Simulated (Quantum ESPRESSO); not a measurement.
# CaS (Oldhamite): band edges, effective masses and transport

Aim: where do the bands of CaS (Oldhamite) have their extrema, how heavy are electrons and holes, and what Seebeck coefficient follows?

Main program and level: Quantum ESPRESSO 7.5; DFT PBE, scalar-relativistic, plane waves, GBRV ultrasoft pseudopotentials.

The database entry behind the starting cell differs from later determinations by our own check (0.1 to 0.3 % short, probably kX units), so it need not match the best structure at ambient conditions.

**1. Set-up**

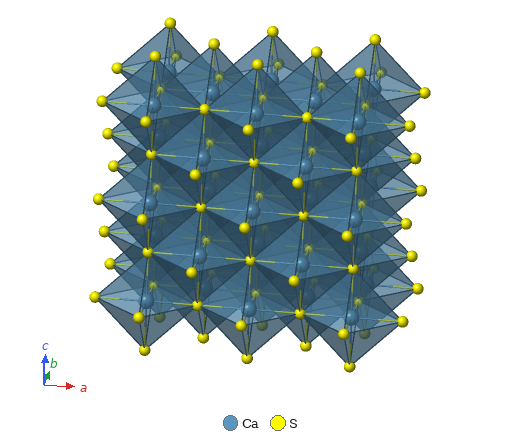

Start, viewed slightly off an axis; calcium blue, sulfur yellow. 2×1×2 cells are drawn. This picture shows the conventional cell, with its axes. Some periodic images of atoms are drawn too.

**2. A first look on a coarse mesh**

A cheap first run: it tells metal from semiconductor and sets the mesh and the occupations of what follows.

Input file probe.in:

```
&CONTROL
  calculation = 'scf'
  prefix      = 'x'
  outdir      = './tmp'
  pseudo_dir  = './pseudo'
  tprnfor     = .true.
  tstress     = .true.
  verbosity   = 'high'
/
&SYSTEM
  ibrav       = 0
  nat         = 2
  ntyp        = 2
  ecutwfc     = 40.0
  ecutrho     = 240.0
  occupations = 'smearing'
  smearing    = 'gaussian'
  degauss     = 0.01
/
&ELECTRONS
  conv_thr         = 1.0d-07
  mixing_beta      = 0.7
  electron_maxstep = 100
/
ATOMIC_SPECIES
 Ca     40.0780  Ca.upf
 S      32.0600  S.upf
CELL_PARAMETERS angstrom
     0.000000000    2.843000000    2.843000000
     2.843000000    0.000000000    2.843000000
     2.843000000    2.843000000    0.000000000
ATOMIC_POSITIONS crystal
 Ca     0.000000000   0.000000000   0.000000000
 S      0.500000000   0.500000000   0.500000000
K_POINTS automatic
 6 6 6 0 0 0
```

The run is started by

```
$ OMP_NUM_THREADS=1 mpirun -n 4 pw.x -nk 4 -in probe.in > probe.out
```

Log:

```text
Program PWSCF v.7.5

     This program is part of the open-source Quantum ESPRESSO suite
     for quantum simulation of materials; please cite
         "P. Giannozzi et al., J. Phys.:Condens. Matter 21 395502 (2009);
         "P. Giannozzi et al., J. Phys.:Condens. Matter 29 465901 (2017);
         "P. Giannozzi et al., J. Chem. Phys. 152 154105 (2020);
     in publications or presentations arising from this work. More details at

     Message from routine setup:
     using ibrav=0 with symmetry is DISCOURAGED, use correct ibrav instead

     G-vector sticks info
     --------------------
     sticks:   dense  smooth     PW     G-vecs:    dense   smooth      PW
     Sum         955     649    199                19579    10657    1837

     Using Slab Decomposition

     bravais-lattice index     =            0
     lattice parameter (alat)  =       7.5979  a.u.
     unit-cell volume          =     310.1396 (a.u.)^3
     number of atoms/cell      =            2
     number of atomic types    =            2
     number of electrons       =        16.00
     number of Kohn-Sham states=           12
     kinetic-energy cutoff     =      40.0000  Ry
     charge density cutoff     =     240.0000  Ry
     scf convergence threshold =      1.0E-07
     mixing beta               =       0.7000
     number of iterations used =            8  plain     mixing
     Exchange-correlation=  SLA  PW   PBX  PBC
                           (   1   4   3   4   0   0   0)

     celldm(1)=   7.597850  celldm(2)=   0.000000  celldm(3)=   0.000000
     celldm(4)=   0.000000  celldm(5)=   0.000000  celldm(6)=   0.000000

     crystal axes: (cart. coord. in units of alat)
               a(1) = (   0.000000   0.707107   0.707107 )
               a(2) = (   0.707107   0.000000   0.707107 )
               a(3) = (   0.707107   0.707107   0.000000 )

     reciprocal axes: (cart. coord. in units 2 pi/alat)
               b(1) = ( -0.707107  0.707107  0.707107 )
               b(2) = (  0.707107 -0.707107  0.707107 )
               b(3) = (  0.707107  0.707107 -0.707107 )

     PseudoPot. # 1 for Ca read from file:
     ./pseudo/Ca.upf
     Pseudo is Ultrasoft + core correction, Zval = 10.0
     Using radial grid of  845 points,  6 beta functions with:
                l(1) =   0
                l(2) =   0
                l(3) =   1
                l(4) =   1
                l(5) =   2
                l(6) =   2
     Q(r) pseudized with  8 coefficients,  rinner =    1.500   1.500   1.500
                                                       1.500   1.500

     PseudoPot. # 2 for S  read from file:
     ./pseudo/S.upf
     Pseudo is Ultrasoft + core correction, Zval =  6.0
     Using radial grid of  907 points,  6 beta functions with:
                l(1) =   0
                l(2) =   0
                l(3) =   1
                l(4) =   1
                l(5) =   2
                l(6) =   2
     Q(r) pseudized with  8 coefficients,  rinner =    1.300   1.300   1.300
                                                       1.300   1.300

     atomic species   valence    mass     pseudopotential
     Ca               10.00    40.07800     Ca( 1.00)
     S                 6.00    32.06000     S ( 1.00)

     48 Sym. Ops., with inversion, found

                                    s                        frac. trans.

      isym =  1     identity

 cryst.   s( 1) = (     1          0          0      )
                  (     0          1          0      )
                  (     0          0          1      )

 cart.    s( 1) = (  1.0000000 -0.0000000  0.0000000 )
                  ( -0.0000000  1.0000000  0.0000000 )
                  ( -0.0000000  0.0000000  1.0000000 )

      isym =  2     180 deg rotation - cart. axis [0,0,1]

 cryst.   s( 2) = (     0          1         -1      )
                  (     1          0         -1      )
                  (     0          0         -1      )

 cart.    s( 2) = ( -1.0000000  0.0000000  0.0000000 )
                  (  0.0000000 -1.0000000  0.0000000 )
                  (  0.0000000 -0.0000000  1.0000000 )

      isym =  3     180 deg rotation - cart. axis [0,1,0]

 cryst.   s( 3) = (     0         -1          1      )
                  (     0         -1          0      )
                  (     1         -1          0      )

 cart.    s( 3) = ( -1.0000000 -0.0000000 -0.0000000 )
                  (  0.0000000  1.0000000 -0.0000000 )
                  (  0.0000000  0.0000000 -1.0000000 )

      isym =  4     180 deg rotation - cart. axis [1,0,0]

 cryst.   s( 4) = (    -1          0          0      )
                  (    -1          0          1      )
                  (    -1          1          0      )

 cart.    s( 4) = (  1.0000000  0.0000000 -0.0000000 )
                  ( -0.0000000 -1.0000000 -0.0000000 )
                  ( -0.0000000 -0.0000000 -1.0000000 )

      isym =  5     180 deg rotation - cart. axis [1,1,0]

 cryst.   s( 5) = (    -1          0          1      )
[...]
cart.    s( 5) = ( -0.0000000  1.0000000 -0.0000000 )
[...]
isym =  6     180 deg rotation - cart. axis [1,-1,0]

 cryst.   s( 6) = (     0         -1          0      )
[...]
cart.    s( 6) = (  0.0000000 -1.0000000 -0.0000000 )
[...]
isym =  7      90 deg rotation - cart. axis [0,0,-1]

 cryst.   s( 7) = (     0          1          0      )
[...]
cart.    s( 7) = (  0.0000000  1.0000000  0.0000000 )
[...]
isym =  8      90 deg rotation - cart. axis [0,0,1]

 cryst.   s( 8) = (     1          0         -1      )
[...]
cart.    s( 8) = ( -0.0000000 -1.0000000  0.0000000 )
[...]
isym =  9     180 deg rotation - cart. axis [1,0,1]

 cryst.   s( 9) = (    -1          1          0      )
[...]
cart.    s( 9) = (  0.0000000  0.0000000  1.0000000 )
[...]
isym = 10     180 deg rotation - cart. axis [-1,0,1]

 cryst.   s(10) = (     0          0         -1      )
[...]
cart.    s(10) = ( -0.0000000  0.0000000 -1.0000000 )
[...]
isym = 11      90 deg rotation - cart. axis [0,1,0]

 cryst.   s(11) = (     0          0          1      )
[...]
cart.    s(11) = ( -0.0000000 -0.0000000  1.0000000 )
[...]
isym = 12      90 deg rotation - cart. axis [0,-1,0]

 cryst.   s(12) = (     1         -1          0      )
[...]
11.3024  12.1568  12.2889  12.2889

     occupation numbers
     1.0000   1.0000   1.0000   1.0000   1.0000   1.0000   1.0000   1.0000
     0.0000   0.0000   0.0000   0.0000

          k = 0.2357 0.0000-0.0000 (  1319 PWs)   bands (ev):

   -33.1216 -14.1406 -14.1131 -14.1131  -5.0297   4.7621   5.7622   5.7622
     9.6571  10.8673  11.1764  11.1790

     occupation numbers
     1.0000   1.0000   1.0000   1.0000   1.0000   1.0000   1.0000   1.0000
     0.0000   0.0000   0.0000   0.0000

          k = 0.3536 0.1179-0.1179 (  1330 PWs)   bands (ev):

   -33.1168 -14.1997 -14.1226 -14.1215  -4.7482   3.9115   5.1741   5.3665
     9.7429  11.6436  11.6547  12.1912

     occupation numbers
     1.0000   1.0000   1.0000   1.0000   1.0000   1.0000   1.0000   1.0000
     0.0000   0.0000   0.0000   0.0000

          k =-0.2357-0.4714 0.4714 (  1324 PWs)   bands (ev):

   -33.1130 -14.2473 -14.1351 -14.1231  -4.4890   3.3163   4.7047   4.9996
    10.6272  12.1910  12.4145  12.6983

     occupation numbers
     1.0000   1.0000   1.0000   1.0000   1.0000   1.0000   1.0000   1.0000
     0.0000   0.0000   0.0000   0.0000

          k =-0.1179-0.3536 0.3536 (  1323 PWs)   bands (ev):

   -33.1139 -14.2364 -14.1414 -14.1142  -4.5333   3.4228   4.8035   4.9645
    11.0557  11.7082  12.0761  12.3967

     occupation numbers
     1.0000   1.0000   1.0000   1.0000   1.0000   1.0000   1.0000   1.0000
     0.0000   0.0000   0.0000   0.0000

          k = 0.0000-0.2357 0.2357 (  1341 PWs)   bands (ev):

[...]
occupation numbers
[...]
k = 0.4714 0.0000-0.0000 (  1331 PWs)   bands (ev):

[...]
occupation numbers
[...]
k =-0.1179-0.5893 0.5893 (  1325 PWs)   bands (ev):

[...]
occupation numbers
[...]
k =-0.0000-0.4714 0.4714 (  1316 PWs)   bands (ev):

[...]
occupation numbers
[...]
k =-0.7071 0.0000 0.0000 (  1298 PWs)   bands (ev):

   -33.1103 -14.2250 -14.1501 -14.1501  -4.6282   3.7940   5.2694   5.2694
     8.4325  11.6847  12.1228  12.8729

     occupation numbers
     1.0000   1.0000   1.0000   1.0000   1.0000   1.0000   1.0000   1.0000
     0.0000   0.0000   0.0000   0.0000

          k =-0.2357-0.4714 0.7071 (  1329 PWs)   bands (ev):

   -33.1130 -14.2156 -14.1549 -14.1284  -4.5793   3.6996   4.8401   4.9680
    10.0267  11.7845  12.2854  12.4498

     occupation numbers
     1.0000   1.0000   1.0000   1.0000   1.0000   1.0000   1.0000   1.0000
     0.0000   0.0000   0.0000   0.0000

          k =-0.1179-0.3536 0.5893 (  1324 PWs)   bands (ev):

   -33.1111 -14.2190 -14.1693 -14.1380  -4.4935   3.7485   4.4291   4.8339
    10.9815  11.1057  12.5751  12.7106

     occupation numbers
     1.0000   1.0000   1.0000   1.0000   1.0000   1.0000   1.0000   1.0000
     0.0000   0.0000   0.0000   0.0000

          k =-0.7071 0.2357 0.0000 (  1312 PWs)   bands (ev):

   -33.1102 -14.2062 -14.1688 -14.1578  -4.5412   4.0126   4.6697   4.6930
     9.7514  11.9904  11.9956  12.6226

     occupation numbers
     1.0000   1.0000   1.0000   1.0000   1.0000   1.0000   1.0000   1.0000
     0.0000   0.0000   0.0000   0.0000

     the Fermi energy is     7.3823 ev

!    total energy              =     -99.34184968 Ry
     estimated scf accuracy    <          1.9E-09 Ry
     smearing contrib. (-TS)   =      -0.00000000 Ry
     internal energy E=F+TS    =     -99.34184968 Ry

     The total energy is F=E-TS. E is the sum of the following terms:
     one-electron contribution =     -27.57869326 Ry
     hartree contribution      =      18.91415374 Ry
     xc contribution           =     -20.47624922 Ry
     ewald contribution        =     -70.20106094 Ry

     convergence has been achieved in   8 iterations

     Forces acting on atoms (cartesian axes, Ry/au):

     atom    1 type  1   force =     0.00000000    0.00000000   -0.00000000
     atom    2 type  2   force =    -0.00000000   -0.00000000   -0.00000000
     The non-local contrib.  to forces
     atom    1 type  1   force =     0.00000000   -0.00000000    0.00000000
     atom    2 type  2   force =     0.00000000    0.00000000   -0.00000000
     The ionic contribution  to forces
     atom    1 type  1   force =    -0.00000000   -0.00000000   -0.00000000
     atom    2 type  2   force =    -0.00000000    0.00000000   -0.00000000
     The local contribution  to forces
     atom    1 type  1   force =    -0.00000000   -0.00000000   -0.00000000
     atom    2 type  2   force =     0.00000000    0.00000000    0.00000000
     The core correction contribution to forces
     atom    1 type  1   force =     0.00000000   -0.00000000   -0.00000000
     atom    2 type  2   force =     0.00000000   -0.00000000    0.00000000
     The Hubbard contrib.    to forces
     atom    1 type  1   force =     0.00000000    0.00000000    0.00000000
     atom    2 type  2   force =     0.00000000    0.00000000    0.00000000
     The SCF correction term to forces
     atom    1 type  1   force =     0.00000000    0.00000000    0.00000000
     atom    2 type  2   force =    -0.00000000    0.00000000    0.00000000

     Total force =     0.000000     Total SCF correction =     0.000000

     Computing stress (Cartesian axis) and pressure

          total   stress  (Ry/bohr**3)                   (kbar)     P=        7.48
   0.00005087   0.00000000   0.00000000            7.48        0.00        0.00
   0.00000000   0.00005087   0.00000000            0.00        7.48        0.00
   0.00000000  -0.00000000   0.00005087            0.00       -0.00        7.48

     kinetic stress (kbar)   9023.03     -0.00      0.00
                               -0.00   9023.03      0.00
                                0.00      0.00   9023.03

     local   stress (kbar)  -2521.14     -0.00      0.00
                               -0.00  -2521.14     -0.00
                                0.00     -0.00  -2521.14

     nonloc. stress (kbar)   4189.37      0.00      0.00
                                0.00   4189.37      0.00
                                0.00      0.00   4189.37

     hartree stress (kbar)   2990.45      0.00      0.00
                                0.00   2990.45      0.00
                                0.00      0.00   2990.45

     exc-cor stress (kbar)     79.42     -0.00      0.00
                               -0.00     79.42      0.00
                                0.00      0.00     79.42

     corecor stress (kbar)  -2654.41     -0.00      0.00
                               -0.00  -2654.41      0.00
                                0.00      0.00  -2654.41

     ewald   stress (kbar) -11099.23     -0.00      0.00
                               -0.00 -11099.23      0.00
                                0.00      0.00 -11099.23

     hubbard stress (kbar)      0.00      0.00      0.00
                                0.00      0.00      0.00
                                0.00      0.00      0.00

     DFT-D   stress (kbar)      0.00      0.00      0.00
[...]
XDM     stress (kbar)      0.00      0.00      0.00
[...]
dft-nl  stress (kbar)      0.00      0.00      0.00
                                0.00      0.00      0.00
                                0.00      0.00      0.00

     TS-vdW  stress (kbar)      0.00      0.00      0.00
                                0.00      0.00      0.00
                                0.00      0.00      0.00

     MDB     stress (kbar)      0.00      0.00      0.00
                                0.00      0.00      0.00
                                0.00      0.00      0.00

     3D-RISM stress (kbar)      0.00      0.00      0.00
                                0.00      0.00      0.00
                                0.00      0.00      0.00

     Writing all to output data dir ./tmp/x.save/ :
     XML data file, charge density, pseudopotentials, collected wavefunctions

   JOB DONE.
```

The job ended after 2.3 s (4 MPI ranks of Arm Neoverse V2, shared host; peak memory 0.08 GiB; 8.8 s of CPU time).

This step gave:

```
free energy                  : -1351.6147 eV
energy per atom              : -675.8074 eV
volume per atom              : 22.98 Å³
pressure                     : 0.7480 GPa
gap on the ground-state mesh : 2.354 eV
```

The cell starts near rest (0.7 GPa), and the mesh shows a gap of 2.35 eV.

[end of part 1 of 4]

[Launcher and loader lines and one remark on files are left out of these logs.]

[Logs are printed without paths, hosts, clocks, repeated set-up lines and the standing remarks that a program may print on its own settings, such as how far it seeks lower states.]

[Hosts, paths, dates, database ids (printed as entryN), source tags and the programs' standing remarks are cut or masked in the printed files.]
